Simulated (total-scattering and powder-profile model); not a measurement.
# Eu₂In: G(r) from the crystal structure

Eu₂In in the orthorhombic space group Pnma; a = 7.445 Å, b = 5.573 Å and c = 10.306 Å. The reduced pair distribution function G(r) below was computed from this structure for neutrons, with data up to Q = 40 Å⁻¹.

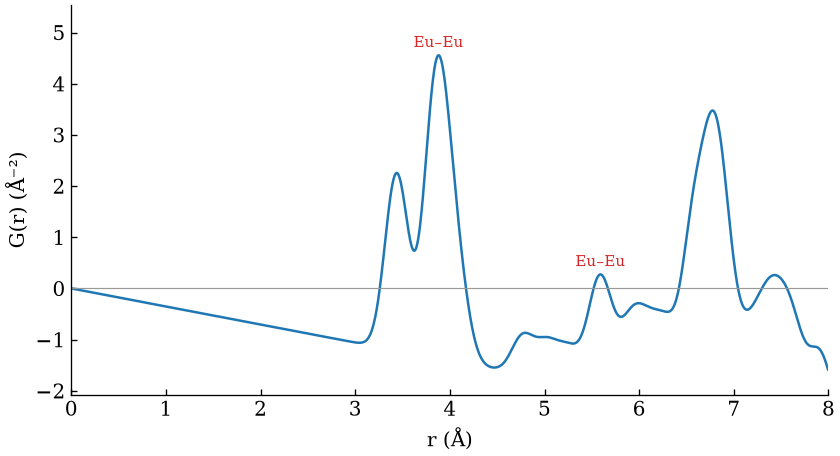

The first peak, at 3.44 Å, comes from Eu–In pairs: in the structure Eu has on average 3.5 In neighbours at 3.35 to 3.51 Å. Eu–Eu pairs at 3.78 to 3.96 Å lie under the same peak or beside it. Next come Eu–In pairs at 3.88 Å. Below the first distance there are no pairs, so G(r) falls along −4πρ₀r, here with ρ₀ = 0.028 atoms/Å³.

| pair | distance (Å) | neighbours per first atom |
| --- | --- | --- |
| Eu–In | 3.35 to 3.51 | 3.5 |
| Eu–Eu | 3.78 to 3.96 | 7 |
| Eu–In | 3.88 | 1 |
| Eu–In | 4.08 | 0.5 |
| Eu–Eu | 4.12 | 1 |
| Eu–In | 4.75 | 0.5 |
| In–In | 4.76 to 4.87 | 4 |
